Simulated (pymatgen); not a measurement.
# From powder lines to a crystal structure

A compound of lead and sulfur in the ratio 1 : 1, with a density of 7.62 g/cm³, gives this powder pattern with X-rays of 0.5754 Å. What is its structure?

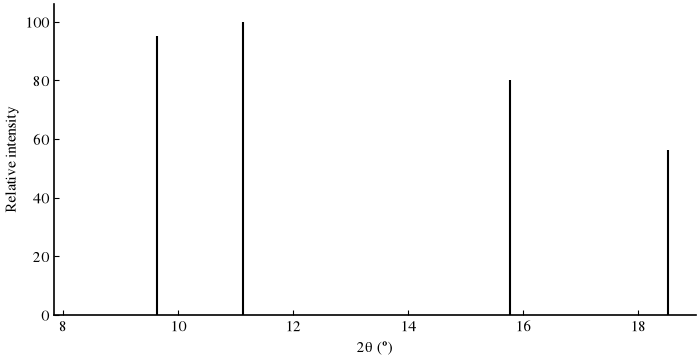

## Solution

1. With X-rays of 0.5754 Å the first four lines stand at 2θ = 9.64°, 11.13°, 15.77° and 18.52°. Their sin² θ stand to each other as 3, 4, 8 and 11, sums of three squares. Only lines with all indices odd or all even occur, so the lattice is face-centred cubic, with a = 5.931 Å.
2. A formula unit weighs 239.3 g/mol. With the density of 7.62 g/cm³ the cell holds ρa³N_A/M = 4.00 of them, so four.
3. Four lead atoms on a face-centred lattice leave two likely places for the four sulfur atoms: halfway along the edges (rock salt) or at a quarter of the cell's diagonals (zinc blende). In rock salt the two kinds scatter in phase for (200) and in opposite phase for (111); in zinc blende it is (200) that they weaken. Counting electrons, (200) should have about 1.2 times the intensity of (111) in rock salt and 0.35 times in zinc blende. The pattern shows 1.1, so it is rock salt.

PbS has the rock salt structure, space group Fm3̄m, a = 5.931 Å. Each atom has six neighbours of the other kind at a/2 = 2.97 Å. (The pattern is a simulation.)

Measured cost: 3 s on 1 thread of Arm Neoverse N1, shared host (pymatgen, X-ray powder pattern, PbS).
